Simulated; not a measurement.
# Single-point calculation of C3H9AlO

- system: C3H9AlO
- method: RKS r2SCAN/def2-mTZVPP

The geometry comes from this level: PBE0-D4/def2-TZVP. Figures and captions count atoms from 1; the log counts them from 0 in places.

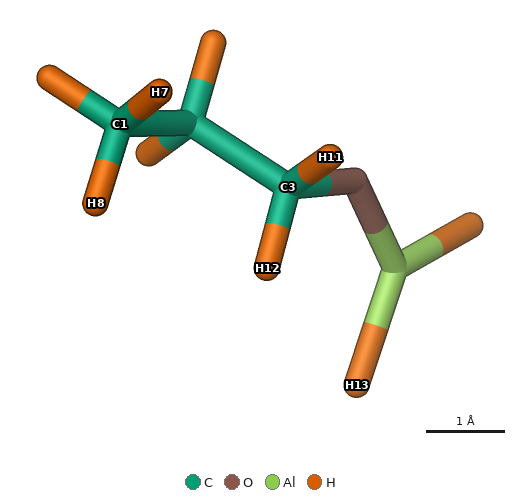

The structure as given in the input (stick view, seen at a tilt; atoms are numbered from 1 in the order of the input). Sticks mark near contacts. Bond lengths as drawn: Al–H 1.58 to 1.59 Å, Al–O 1.69 Å, C–C 1.52 Å, C–H 1.09 to 1.10 Å and C–O 1.40 Å.

Input file
```yaml
crystal:
  periodic: [false, false, false]
  atoms:
    - {symbol: C, position_ang: [-1.185220, 0.910668, 1.621487]}
    - {symbol: C, position_ang: [0.065214, 0.422686, 0.911586]}
    - {symbol: C, position_ang: [-0.252447, -0.565396, -0.192527]}
    - {symbol: O, position_ang: [0.914591, -1.052945, -0.794834]}
    - {symbol: Al, position_ang: [1.583921, -0.896178, -2.334954]}
    - {symbol: H, position_ang: [-0.940728, 1.623060, 2.411672]}
    - {symbol: H, position_ang: [-1.728999, 0.080810, 2.081395]}
    - {symbol: H, position_ang: [-1.868518, 1.408579, 0.927669]}
    - {symbol: H, position_ang: [0.746044, -0.058705, 1.620387]}
    - {symbol: H, position_ang: [0.610481, 1.269603, 0.480303]}
    - {symbol: H, position_ang: [-0.808711, -1.413075, 0.228941]}
    - {symbol: H, position_ang: [-0.912671, -0.086916, -0.932312]}
    - {symbol: H, position_ang: [0.794545, -0.060393, -3.426980]}
    - {symbol: H, position_ang: [2.969595, -1.611100, -2.572930]}
basis:
  gaussian: {orbitals: def2-mTZVPP}
hamiltonian: {xc: {name: r2SCAN}}
output: {forces: true}
```

Launched with:
```bash
dft run in.yaml --threads 4 --pin off --events-out ev --progress --plain --max-ram 10444MiB
```

Output
```
Functional definition: r2SCAN
  name "r2SCAN"
  cite "Furness, Kaplan, Ning, Perdew & Sun, J. Phys. Chem. Lett. 11, 8208 (2020) doi:10.1021/acs.jpclett.0c02405"
  cite "Furness, Kaplan, Ning, Perdew & Sun, J. Phys. Chem. Lett. 11, 9248 (2020) doi:10.1021/acs.jpclett.0c03077"
  parent r2scan
  parameter k0 = 0.174
  parameter k1 = 0.065
  parameter a1 = 4.9479
  exchange = r2scan_x(k0 = k0, k1 = k1, a1 = a1)
  correlation = r2scan_c
1456 factors; their error is unknown
mean field evaluation 1: about -11887.9227 eV, gradient 7.8e1 eV
mean field evaluation 2: about -11835.5198 eV, gradient 1.6e2 eV
mean field evaluation 4: about -11900.4663 eV, gradient 1.1e1 eV
mean field evaluation 8: about -11900.7440 eV, gradient 3.3e-1 eV
mean field evaluation 16: about -11900.7022 eV, gradient 2.1e-4 eV
mean field -11900.70223809 eV, -437.3427406641 hartree, gradient 1.5e-5 eV, S^2 0.000000; 0 other end points of the search recorded, 0 dependent functions left out
the calculation of the forces begins
reference -11900.70225337 eV, -437.3427412258 hartree; 24, 24 occupied and 124, 124 virtual orbitals, 1456 factors
Total energy: -11900.70225337 eV, -437.3427412258 hartree
Atom 0 at    -1.185220     0.910668     1.621487 Å, force    -0.129778     0.044689     0.063859 eV/Å
Atom 1 at     0.065214     0.422686     0.911586 Å, force     0.165681     0.039944     0.040316 eV/Å
Atom 2 at    -0.252447    -0.565396    -0.192527 Å, force    -0.382774     0.060333     0.052629 eV/Å
Atom 3 at     0.914591    -1.052945    -0.794834 Å, force     0.269400    -0.192727     0.112478 eV/Å
Atom 4 at     1.583921    -0.896178    -2.334954 Å, force     0.113168     0.045744    -0.291783 eV/Å
Atom 5 at    -0.940728     1.623060     2.411672 Å, force     0.006279     0.017629     0.019895 eV/Å
Atom 6 at    -1.728999     0.080810     2.081395 Å, force    -0.016242    -0.025183     0.012910 eV/Å
Atom 7 at    -1.868518     1.408579     0.927669 Å, force    -0.018730     0.014440    -0.021581 eV/Å
Atom 8 at     0.746044    -0.058705     1.620387 Å, force     0.030963    -0.017849     0.031171 eV/Å
Atom 9 at     0.610481     1.269603     0.480303 Å, force     0.027762     0.030535    -0.025076 eV/Å
Atom 10 at    -0.808711    -1.413075     0.228941 Å, force    -0.020341    -0.045137     0.027357 eV/Å
Atom 11 at    -0.912671    -0.086916    -0.932312 Å, force    -0.034532     0.029600    -0.042106 eV/Å
Atom 12 at     0.794545    -0.060393    -3.426980 Å, force     0.001088    -0.004892     0.008813 eV/Å
Atom 13 at     2.969595    -1.611100    -2.572930 Å, force    -0.011943     0.002874     0.011120 eV/Å
Dipole moment:    -0.159839     0.114195     0.034382 e Å
```

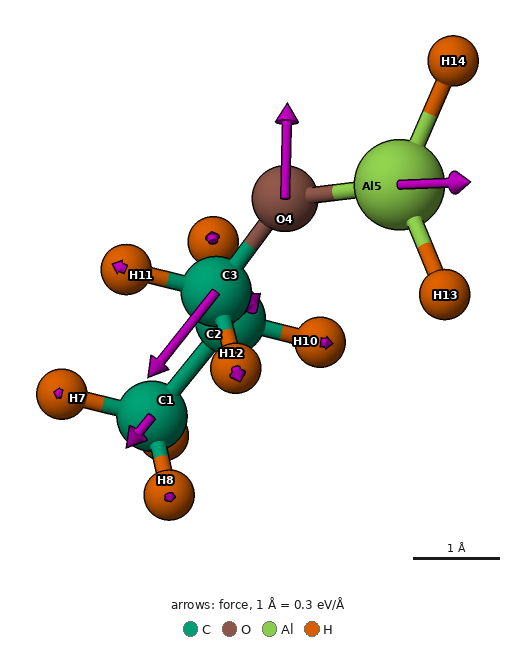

Forces on the atoms as pink arrows (ball-and-stick view, seen at a tilt; atoms are numbered from 1 in the order of the input); the smallest are left out. The largest act on C3 (0.39 eV/Å); O4 (0.35 eV/Å); Al5 (0.32 eV/Å); C2 (0.18 eV/Å), among others. The geometry is not a stationary point of this energy.

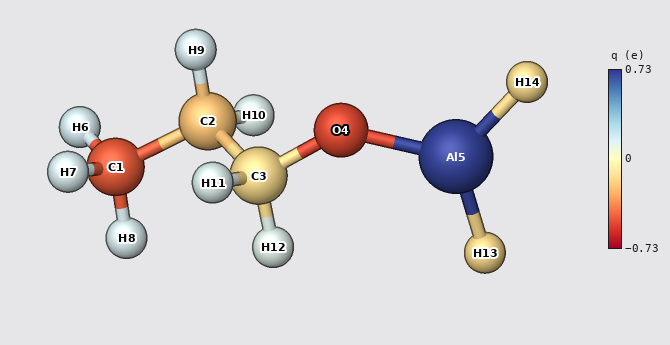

Mulliken charges, as the colour of each atom (ball-and-stick view, seen at a tilt; atoms are numbered from 1 in the order of the input; Mulliken charges depend strongly on the basis). By element: C −0.47 to −0.14, O −0.51, Al +0.69 and H −0.15 to +0.15 e.

Key numbers

| quantity | value |
| --- | --- |
| outcome | converged |
| total energy | −11900.7023 eV |
| SCF solution under orbital rotations | stable |
| largest force (length of the vector) | 0.391 eV/Å |
| dipole moment | 0.96 D |
| hardware | 4 threads of Arm Neoverse V1, 23 GiB of memory available, shared host |
| wall time | 3.4 s (CPU time 12 s) |
| peak memory | 0.21 GiB |
